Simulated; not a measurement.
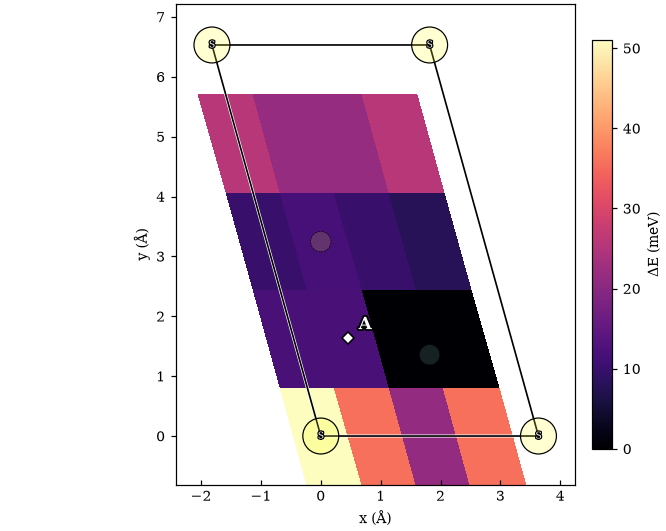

N₂ on a ZrS₂(011) slab cut from the P-3m1 phase, its upper half relaxed before the scan (6 atoms of substrate and one adsorbate in a 1 × 1 cell). N2 is moved over the surface cell at a fixed height above a rigid substrate; the origin of the map has the adsorbate above S6; the height is held at 3.40 Å. Places are given modulo a cell vector. The map is drawn in real space over the plane of the surface. Grid: 4 × 4 points; 10 points were computed and 6 follow by symmetry. Energies are in meV, from the lowest grid point. With one adsorbate in each 1 × 1 cell, its nearest image is 3.6 Å away, so neighbouring adsorbates interact. At a fixed height the lowest place need not be the adsorption site. Level of theory: DFT PBE+D3(BJ), scalar-relativistic, plane waves, PAW. Settings: cutoff 420 eV, k-mesh 8×4×1, gaussian smearing 0.05 eV, no spin polarisation.

The picture shows one coloured cell a grid point, labelled circles for the atoms of the top layer and small ones for the second layer, the outline of one cell of the plane, the point A.

Is A at rest? If not, where is it pushed?

A, at (1/4, 1/4) of the cell vectors, is not a stationary point. The computed force is 0.022 eV/Å in the plane, pointing up and right in the picture (components 0.010 and 0.019 eV/Å).

PAW datasets: the set soft_1.

The run behind this (8 atoms in its input) took 6.9 min of wall time on one thread of Intel Xeon Platinum 8259CL (Skylake/Cascade Lake). The command was `dft run input.yaml --threads 1 --pin off --max-ram 3072MiB --backend cpu --events-out ev --progress --plain --runs-dir out`. The host was shared with other jobs. The program was a development build.
